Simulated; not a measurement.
## SiC (Moissanite 3C, F-43m): from the cell to its phonons

Aim: the vibrations of SiC (Moissanite 3C, F-43m), their spectra, and whether the structure is stable.

Method: DFT PBE, scalar-relativistic, plane waves, PAW.

The experiments to compare with:

For SiC, 3C polytype (zincblende) (single crystals from silicon oxide and carbon black reaction at 2800 K, annealed in air), “On melting of silicon carbide under pressure” (2012, arxiv:1210.3244) quotes earlier work: lattice constant a (a of cubic 3C-SiC starting crystals) 4.357 Å [Starting-material characterisation; no method, uncertainty or temperature given].

“Infrared properties of SiC particles” (1999, arxiv:astro-ph/9903031) quotes from earlier work for SiC, 3C (beta, cubic zinc blende) (literature average; scatter up to 0.2): ε∞ (high-frequency dielectric constant) 6.49 [average of published experimental values; polytype label garbled in the row, 3C inferred …].

For SiC, beta-SiC (3C, zinc blende) (near-stoichiometric polycrystalline SiC fibers (Hi-S, SA, Sylramic; C/Si below 1.1), cross sections, 300 K), “Non-Destructive Mechanical Characterization of Sic Fibers by Raman Spectroscopy” (2007, arxiv:cond-mat/0701342) gives, by micro-Raman backscattering, 514.5 nm: Raman mode (TO at Gamma (degenerate TO1/TO2), approximate peak position) about 796 cm⁻¹ [polymer-derived SiC fibers with excess carbon and stacking disorder; satellite line near …].

“Optical properties of silicon carbide for astrophysical applications I. New laboratory infrared reflectance spectra and optical constants” (2008, arxiv:0803.1210) reports for SiC, 3C (zinc blende), by FTIR reflectance, classical dispersion analysis (high-purity CVD 3C-SiC wafer, 292 K): infrared mode (TO at Gamma) about 797.5 cm⁻¹ [TO position from reflectance band and dispersion fit; imperfect surface polish].

## (1) The structure

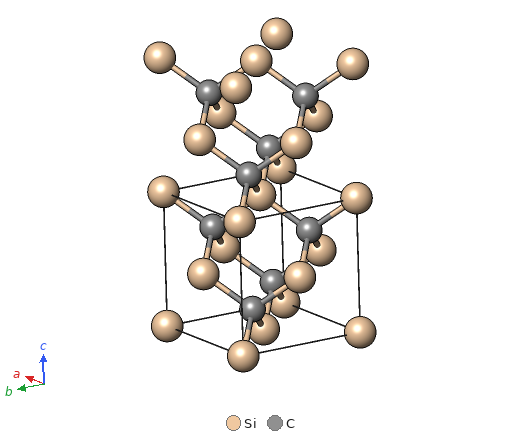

The starting structure, seen from a free direction (silicon light orange, carbon grey). 1×1×2 cells are drawn. This picture shows the conventional cell, with its axes. Bonds to atoms that aren't drawn are left out. Some periodic images of atoms are drawn too.

Coordinates:

```cif
data_structure
_symmetry_space_group_name_H-M 'P 1'
_symmetry_Int_Tables_number 1
_cell_length_a 3.0816
_cell_length_b 3.0816
_cell_length_c 3.0816
_cell_angle_alpha 60.000
_cell_angle_beta 60.000
_cell_angle_gamma 60.000
_cell_volume 20.69
loop_
_atom_site_label
_atom_site_type_symbol
_atom_site_fract_x
_atom_site_fract_y
_atom_site_fract_z
_atom_site_occupancy
Si1 Si 0.00000 0.00000 0.00000 1
C2 C 0.25000 0.25000 0.25000 1
```

## (2) Bringing the structure to rest

The cell and atoms are relaxed, since residual forces and stress would shift the frequencies.

File input.yaml:

```yaml
crystal:
  lattice:
    - [0.0, 2.179, 2.179]
    - [2.179, 0.0, 2.179]
    - [2.179, 2.179, 0.0]
  atoms:
    - { symbol: Si, position: [0.0, 0.0, 0.0] }
    - { symbol: C, position: [0.25, 0.25, 0.25] }
kpoints:
  mp_grid: { grid: [10, 10, 10] }
hamiltonian:
  xc: pbe
scf:
  occupations: { method: gaussian, width: 0.02 }
output:
  forces: true
  stress: true
  eigenvalues: true
relax:
  adjacent_minimum: "off"
  f_tol: 0.005
  max_steps: 80
  cell: { stress_tol: 0.05 }
```

On the command line:

```bash
> dft run input.yaml --threads 4 --pin off --max-ram 7168MiB --backend cpu --events-out ev --progress --plain --runs-dir out
```

Numbers of over 12 decimals in the logs are rounded to 6 here.

Output:

```text
Engine: dft, aarch64-unknown-linux-gnu
Pseudopotentials: kind: paw
Pseudopotential: Si, paw, valence charge 4, recommended cutoff 420 eV (normal), Si.paw
Pseudopotential: C, paw, valence charge 4, recommended cutoff 420 eV (normal), C.paw
Functional definition: PBE
  parameter kappa = 0.804
  parameter beta = 0.066725
  exchange = pbe_x(kappa = kappa, mu = beta*pi^2/3)
  correlation = pbe_c(beta = beta)
Crystal: 2 atoms, lattice volume = 20.692 Å³
Basis set: ecut = 420 eV, 411 PW (Γ), exchange–correlation on 48×48×48 points (8 copies of the dense FFT grid, shifted against one another)
Bands: 8, of which v1, the nominal top of the filled ones, is band 4 counted from 1 (3 counted from 0)
Symmetry: 24 space group operations
Space group: F-43m (ITA 216), of the structure as read, at distance tolerance 2.7e-5 Å
k-points: 47 of 1000 (time reversal used)
Non-local potential: Si, projectors of the file, l = 0: 2, l = 1: 2, l = 2: 2
Non-local potential: C, projectors of the file, l = 0: 2, l = 1: 2, l = 2: 1
PAW form: soft (Blöchl's): semilocal exchange-correlation on the pseudo side does not see the compensation charge
PAW one-centre angular grid: Si, 110 points (default); XC on 64 Gauss nodes
PAW one-centre angular grid: C, 110 points (default); XC on 64 Gauss nodes
Initial density: superposition of atomic densities (neutral atoms: chi_scale 0, normalization atom), corrected by the library's trained network
Initial wavefunctions: pseudopotential atomic-orbital guess
Functional: x = pbe(κ = 0.804, μ = 0.219515), c = pbe(β = 0.066725)
SCF iter   1: F=—  HF=-887.156967 eV  |F-HF|=—  |Δ(HF+E_count)|=         —  Δρ=2.26e-3  dr2=1.09e-3  ethr=1.77e-3  ⟨swp⟩=6.1  Hψ=3156  notcnv=0
preconditioner: auto → none  [insulator: Δε(μ)=1.336 eV  Ē_g=14.040 eV  σ=0.020 eV  W_gap=1.00  n_scr=0 (ndim 8)  ℏωp=23.1 eV  f_vac=0.000  D(μ)=0.00/eV (n_scr^D=0)  ε∞_Penn≈3.7]
SCF iter   2: F=—  HF=-887.156951 eV  |F-HF|=—  |Δ(HF+E_count)|=   1.66e-5  Δρ=8.43e-4  dr2=9.22e-5  ethr=1.36e-5  ⟨swp⟩=2.5  Hψ=1069  notcnv=0
SCF iter   3: F=—  HF=-887.156961 eV  |F-HF|=—  |Δ(HF+E_count)|=   1.02e-5  Δρ=3.59e-4  dr2=6.51e-6  ethr=1.15e-6  ⟨swp⟩=2.6  Hψ=558  notcnv=0
SCF iter   4: F=—  HF=-887.156988 eV  |F-HF|=—  |Δ(HF+E_count)|=   2.65e-5  Δρ=4.17e-5  dr2=3.09e-7  ethr=8.13e-8  ⟨swp⟩=2.1  Hψ=550  notcnv=0
iter 5 did not close the SCF: its close was put off for the readings that it lacked (scf_convergence_deferred on its scf_iter line)
SCF iter   5: F=-887.156988 eV  HF=-887.156988 eV  |F-HF|=1.86e-9  |Δ(HF+E_count)|=   1.57e-7  Δρ=2.96e-6  dr2=7.53e-10  ethr=3.86e-9  ⟨swp⟩=2.2  Hψ=551  notcnv=0
SCF iter   6: F=-887.156988 eV  HF=-887.156988 eV  |F-HF|=3.18e-11  |Δ(HF+E_count)|=   1.88e-9  Δρ=3.25e-7  dr2=9.69e-12  ethr=9.41e-12  ⟨swp⟩=1.5  Hψ=1125  notcnv=0
SCF 1 converged in 6 iterations: F = -887.156988 eV  dr2 = 9.69e-12
  greatest PAW one-centre occupation: 0.645 electrons in one spin orbital (limit 2), on the C atom at site 1 (counted from 0), in its partial waves of l = 0
relax step   1: F+E_penalty+E_count = -887.15698783 eV  Δ(F+E_penalty+E_count) = +0.000e0 eV  max|allowed force component| = 3.701e-16 eV/Å  Δτ_max = 0.0000 Å  P = +3.270 GPa  Ω = 20.692 Å³  (6 SCF iters, dr2 threshold 1.00e-7 eV, accepted)
Crystal: 2 atoms, lattice volume = 20.854 Å³
Initial density: handed on by an earlier stage of this run
Initial wavefunctions: those handed on with the density
iter 1 solved again at ethr=1.25e-5 eV; its pass at ethr=3.10e-3 eV (dr2=9.99e-4 eV) is discarded
SCF iter   1: F=—  HF=-887.159408 eV  |F-HF|=—  |Δ(HF+E_count)|=         —  Δρ=1.95e-3  dr2=9.82e-4  ethr=1.25e-5  ⟨swp⟩=1.0  Hψ=3121  notcnv=0
preconditioner: auto → none  [insulator: Δε(μ)=1.343 eV  Ē_g=13.967 eV  σ=0.020 eV  W_gap=1.00  n_scr=0 (ndim 8)  ℏωp=23.0 eV  f_vac=0.000  D(μ)=0.00/eV (n_scr^D=0)  ε∞_Penn≈3.7]
SCF iter   2: F=—  HF=-887.159120 eV  |F-HF|=—  |Δ(HF+E_count)|=   2.89e-4  Δρ=4.98e-4  dr2=4.37e-5  ethr=1.23e-5  ⟨swp⟩=2.4  Hψ=721  notcnv=0
SCF iter   3: F=—  HF=-887.159111 eV  |F-HF|=—  |Δ(HF+E_count)|=   9.03e-6  Δρ=1.48e-4  dr2=4.10e-6  ethr=5.47e-7  ⟨swp⟩=2.5  Hψ=538  notcnv=0
SCF iter   4: F=-887.159110 eV  HF=-887.159110 eV  |F-HF|=3.33e-8  |Δ(HF+E_count)|=   2.41e-7  Δρ=1.86e-5  dr2=4.74e-8  ethr=2.50e-9  ⟨swp⟩=3.0  Hψ=1475  notcnv=0
SCF 2 converged in 4 iterations: F = -887.159110 eV  dr2 = 4.74e-8
  greatest PAW one-centre occupation: 0.644 electrons in one spin orbital (limit 2), on the C atom at site 1 (counted from 0), in its partial waves of l = 0
relax step   2: F+E_penalty+E_count = -887.15911039 eV  Δ(F+E_penalty+E_count) = -2.123e-3 eV  max|allowed force component| = 1.018e-16 eV/Å  Δτ_max = 0.0000 Å  P = +1.516 GPa  Ω = 20.854 Å³  energy of the carried Pulay correction = -2.895e-4 eV  (4 SCF iters, dr2 threshold 2.00e-7 eV, accepted)
Crystal: 2 atoms, lattice volume = 20.996 Å³
iter 1 solved again at ethr=9.46e-6 eV; its pass at ethr=3.10e-3 eV (dr2=7.57e-4 eV) is discarded
SCF iter   1: F=—  HF=-887.159767 eV  |F-HF|=—  |Δ(HF+E_count)|=         —  Δρ=1.69e-3  dr2=7.44e-4  ethr=9.46e-6  ⟨swp⟩=1.0  Hψ=3119  notcnv=0
preconditioner: auto → none  [insulator: Δε(μ)=1.352 eV  Ē_g=13.906 eV  σ=0.020 eV  W_gap=1.00  n_scr=0 (ndim 8)  ℏωp=22.9 eV  f_vac=0.000  D(μ)=0.00/eV (n_scr^D=0)  ε∞_Penn≈3.7]
SCF iter   2: F=—  HF=-887.159551 eV  |F-HF|=—  |Δ(HF+E_count)|=   2.17e-4  Δρ=4.41e-4  dr2=3.46e-5  ethr=9.30e-6  ⟨swp⟩=2.4  Hψ=712  notcnv=0
SCF iter   3: F=—  HF=-887.159540 eV  |F-HF|=—  |Δ(HF+E_count)|=   1.11e-5  Δρ=1.33e-4  dr2=3.31e-6  ethr=4.32e-7  ⟨swp⟩=2.5  Hψ=540  notcnv=0
SCF iter   4: F=-887.159540 eV  HF=-887.159540 eV  |F-HF|=3.02e-8  |Δ(HF+E_count)|=   7.35e-8  Δρ=1.71e-5  dr2=4.00e-8  ethr=2.50e-9  ⟨swp⟩=3.0  Hψ=1466  notcnv=0
SCF 3 converged in 4 iterations: F = -887.159540 eV  dr2 = 4.00e-8
  greatest PAW one-centre occupation: 0.643 electrons in one spin orbital (limit 2), on the C atom at site 1 (counted from 0), in its partial waves of l = 0
relax step   3: F+E_penalty+E_count = -887.15953963 eV  Δ(F+E_penalty+E_count) = -4.292e-4 eV  max|allowed force component| = 1.295e-16 eV/Å  Δτ_max = 0.0000 Å  P = +0.030 GPa  Ω = 20.996 Å³  energy of the carried Pulay correction = -5.414e-4 eV  (4 SCF iters, dr2 threshold 2.00e-7 eV, accepted)
[...]
relax step   4: F+E_penalty+E_count = -887.16014332 eV  Δ(F+E_penalty+E_count) = -6.037e-4 eV  max|allowed force component| = 1.342e-16 eV/Å  Δτ_max = 0.0000 Å  P = +0.077 GPa  Ω = 20.996 Å³  stress off target by 7.69e-2 GPa  SCF on the basis re-selected at this cell (its energy is not comparable with the rows above)  (5 SCF iters)
[...]
relax step   5: F+E_penalty+E_count = -887.16013202 eV  Δ(F+E_penalty+E_count) = +1.130e-5 eV  max|allowed force component| = 1.503e-16 eV/Å  Δτ_max = 0.0000 Å  P = +0.002 GPa  Ω = 21.003 Å³  energy of the carried Pulay correction = -1.310e-5 eV  (3 SCF iters, dr2 threshold 1.48e-8 eV, accepted)
iter 1 solved again at ethr=1.10e-7 eV; its pass at ethr=3.10e-3 eV (dr2=8.81e-6 eV) is discarded
SCF iter   1: F=—  HF=-887.160150 eV  |F-HF|=—  |Δ(HF+E_count)|=         —  Δρ=6.89e-6  dr2=8.31e-9  ethr=1.10e-7  ⟨swp⟩=3.0  Hψ=4194  notcnv=0
preconditioner: auto → none  [insulator: Δε(μ)=1.373 eV  Ē_g=13.910 eV  σ=0.020 eV  W_gap=1.00  n_scr=0 (ndim 8)  ℏωp=22.9 eV  f_vac=0.000  D(μ)=0.00/eV (n_scr^D=0)  ε∞_Penn≈3.7]
SCF iter   2: F=—  HF=-887.160152 eV  |F-HF|=—  |Δ(HF+E_count)|=   1.84e-6  Δρ=3.74e-6  dr2=2.05e-9  ethr=1.04e-10  ⟨swp⟩=2.1  Hψ=548  notcnv=0
SCF iter   3: F=—  HF=-887.160152 eV  |F-HF|=—  |Δ(HF+E_count)|=  3.88e-10  Δρ=1.68e-6  dr2=6.69e-10  ethr=2.56e-11  ⟨swp⟩=2.1  Hψ=526  notcnv=0
SCF iter   4: F=—  HF=-887.160152 eV  |F-HF|=—  |Δ(HF+E_count)|=  2.01e-10  Δρ=3.79e-7  dr2=2.48e-11  ethr=8.37e-12  ⟨swp⟩=2.3  Hψ=548  notcnv=0
SCF iter   5: F=-887.160152 eV  HF=-887.160152 eV  |F-HF|=4.55e-13  |Δ(HF+E_count)|=  3.75e-12  Δρ=9.58e-8  dr2=1.46e-12  ethr=1.00e-12  ⟨swp⟩=5.0  Hψ=1315  notcnv=0
SCF 6 converged in 5 iterations: F = -887.160152 eV  dr2 = 1.46e-12
relax step   6: F+E_penalty+E_count = -887.16015199 eV  Δ(F+E_penalty+E_count) = -1.997e-5 eV  max|allowed force component| = 1.573e-16 eV/Å  Δτ_max = 0.0000 Å  P = +0.002 GPa  Ω = 21.003 Å³  stress off target by 2.22e-3 GPa  SCF on the basis re-selected at this cell (its energy is not comparable with the rows above)  (5 SCF iters)
basis re-selected at this cell: Δ(F+E_penalty+E_count) = -1.997e-5 eV, ΔP = +0.001 GPa vs the last step (what re-selecting the basis moved, of the pressure what is left beyond the Pulay correction that the steps carried, after the strain that the cell walked since its last selection, with what the two solves' SCF thresholds leave and, on support functions, any second-order correction that the steps lacked; it is no m [...]
SCF converged after 5 iterations
Free energy (F): -887.160152 eV
Harris-Foulkes:  -887.160152 eV  (|F-HF|=4.55e-13)
Internal energy: -887.160152 eV  (E = F + TS)
E sigma→0 (E₀):  -887.160152 eV
Fermi energy:    9.979268 eV
--- Per-component energies (eV) ---
  E_band       = 27.508510
  E_kinetic    = 134.918064
  E_local      = -105.318074  (includes V_loc(G=0)·N_el)
  E_nonlocal   = 51.664427
  E_hartree    = 32.204351
  E_xc         = -105.236965
  E_vxc        = -109.023164  (∫ρ·V_xc dr)
  E_paw        = -612.021474  (= ΣΔE_a)
  E_vpaw       = -9.141454  (= ΣTr[D̂ρ^β])
  E_aug_tail   = 0.000011  (compensation charges beyond the density's cutoff)
  E_ewald      = -283.370492
  E_smearing   = -0.000000  (= −TS)
  E_closure    = 0.000000  (closes the sum)
  Σ components = -887.160152   (vs F -887.160152, Δ=0.00e0)
--- Forces (eV/Å), atoms counted from 1 ---
  atom   1  Si     0.00000000    -0.00000000    -0.00000000
  atom   2  C     -0.00000000     0.00000000     0.00000000
  max |Σ_I F_I| component: 7.40e-17 eV/Å
--- Stress (GPa, compression-positive) ---
        0.002223       0.000000       0.000000
        0.000000       0.002223       0.000000
        0.000000       0.000000       0.002223
  P = ⅓ Tr σ = 0.0022 GPa (0.022 kbar)
--- Band table (eV; the first three rows and the last of 47) ---
  k-point 0: bands = ["-5.9943", "9.2929", "9.2929", "9.2929", "15.3326", "16.4996", "16.4996", "16.4996"]
  k-point 1: bands = ["-5.8012", "8.2859", "9.1596", "9.1596", "15.6208", "16.7402", "16.7402", "16.7496"]
  k-point 2: bands = ["-5.2308", "6.1803", "8.8537", "8.8537", "15.3575", "17.1016", "17.1016", "17.9282"]
  k-point 46: bands = ["-0.8456", "2.1836", "4.5597", "4.7767", "13.9577", "17.2491", "19.1945", "20.3620"]
--- Relaxed structure (4 steps of the walk, 4 accepted, 2 SCFs on fresh bases) ---
  F+E_penalty+E_count = -887.16015199 eV   max|allowed force component| = 1.573e-16 eV/Å   (the final SCF, on the basis selected at the relaxed cell)
  cell:  # Å, volume = 21.0031 Å³
    - [0, 2.189868, 2.189868]
    - [2.189868, 0, 2.189868]
    - [2.189868, 2.189868, 0]
  atoms:
    - { symbol: Si, position: [0, 0, 0] }
    - { symbol: C, position: [0.25, 0.25, 0.25] }
```

The job ended after 3.6 s (4 threads of Arm Neoverse N1, shared host; peak memory 0.29 GiB).

Step by step:

```csv
step,energy less that of the first step (eV),largest force component (eV/Å),pressure (GPa),volume (Å³)
1,0.0000,0.0000,3.27,20.69
2,-0.0021,0.0000,1.52,20.85
3,-0.0026,0.0000,0.03,21.00
4*,-0.0032,0.0000,0.08,21.00
5,-0.0031,0.0000,0.00,21.00
6*,-0.0032,0.0000,0.00,21.00
```

Relaxation steps marked * repeat the geometry before them on a plane-wave basis chosen anew for their cell, so energy and pressure can jump there.

Forces are held to the 24 operations that the run works with; a distortion that breaks them can't arise in this run.

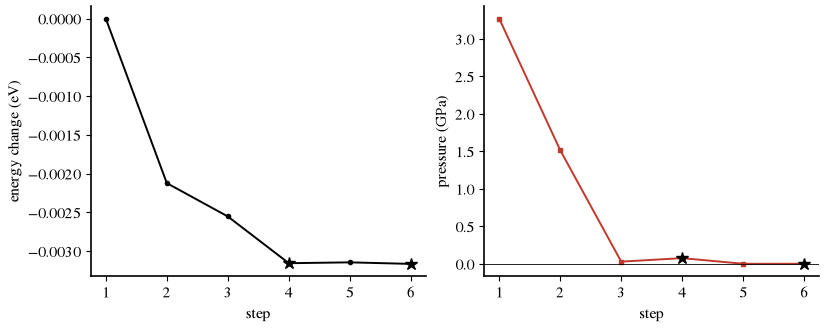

Energy and pressure along the relaxation. Stars mark steps on a basis chosen anew.

```csv
"conventional cell, symmetrised",before,after,change
a (Å),4.358,4.380,+0.5 %
b (Å),4.358,4.380,+0.5 %
c (Å),4.358,4.380,+0.5 %
volume (Å³/atom),10.35,10.50,+1.5 %
```

Final coordinates:

```
Si C
1.0
     0.00000    2.18987    2.18987
     2.18987    0.00000    2.18987
     2.18987    2.18987    0.00000
Si C
1 1
Cartesian
  0.0000 0.0000 0.0000
  1.0949 1.0949 1.0949
```

Numbers from this step:

- pressure: 0.002223 GPa
- gap on the k-mesh: 1.373 eV
- volume per atom: 10.50 Å³
- direct gap on mesh: 4.530 eV

In this step the volume went from 10.35 to 10.50 Å³/atom.

## (3) Tight relaxation

Phonons need a cell at rest on their own settings, so the relaxation is repeated with tight tolerances on forces and stress, using the mesh and the filling of the phonon run that follows.

input.yaml, the sections that differ from step 2:

```yaml
crystal:
  lattice:
    - [0.0, 2.18986759, 2.18986759]
    - [2.18986759, 0.0, 2.18986759]
    - [2.18986759, 2.18986759, 0.0]
  atoms:
    - { symbol: Si, position: [0.0, 0.0, 0.0] }
    - { symbol: C, position: [0.25, 0.25, 0.25] }
scf:
  occupations: { method: fixed }
relax:
  adjacent_minimum: "off"
  f_tol: 0.001
  max_steps: 60
  cell: { stress_tol: 0.01 }
# kpoints, hamiltonian, output: as in step 2
```

Output:

```text
[...]
Crystal: 2 atoms, lattice volume = 21.003 Å³
Basis set: ecut = 420 eV, 411 PW (Γ), exchange–correlation on 48×48×48 points (8 copies of the dense FFT grid, shifted against one another)
Bands: 8, of which v1, the nominal top of the filled ones, is band 4 counted from 1 (3 counted from 0)
Symmetry: 24 space group operations
[...]
k-points: 47 of 1000 (time reversal used)
[...]
P = ⅓ Tr σ = 0.0022 GPa (0.022 kbar)
--- Band table (eV; the first three rows and the last of 47) ---
[...]
--- Relaxed structure (1 steps of the walk, 1 accepted, 1 SCFs on fresh bases) ---
[...]
cell:  # Å, volume = 21.0031 Å³
    - [0.0, 2.18986759, 2.18986759]
    - [2.18986759, 0.0, 2.18986759]
    - [2.18986759, 2.18986759, 0.0]
  atoms:
    - { symbol: Si, position: [0.0, 0.0, 0.0] }
    - { symbol: C, position: [0.25, 0.25, 0.25] }
[key lines of the parts left out:]
SCF converged after 5 iterations
Free energy (F): -887.160152 eV
Fermi energy:    9.292851 eV
```

The job ended after 1.9 s (4 threads; peak memory 0.28 GiB; 5.1 s of CPU time).

Little changed from the start: no atom moved by 0.005 Å and no cell edge by 0.1 %.

This step gave:

* pressure: 0.002228 GPa

The forces vanish by symmetry and the pressure is 0.002 GPa, within the tolerances set. The cell now holds 10.50 Å³/atom.

[end of part 1 of 2]

[Logs are printed without paths, hosts, clocks, repeated set-up lines and the standing remarks that a program may print on its own settings, such as how far it seeks lower states.]

[Hosts, paths, dates, database ids (printed as entryN), source tags and the programs' standing remarks are cut or masked in the printed files.]
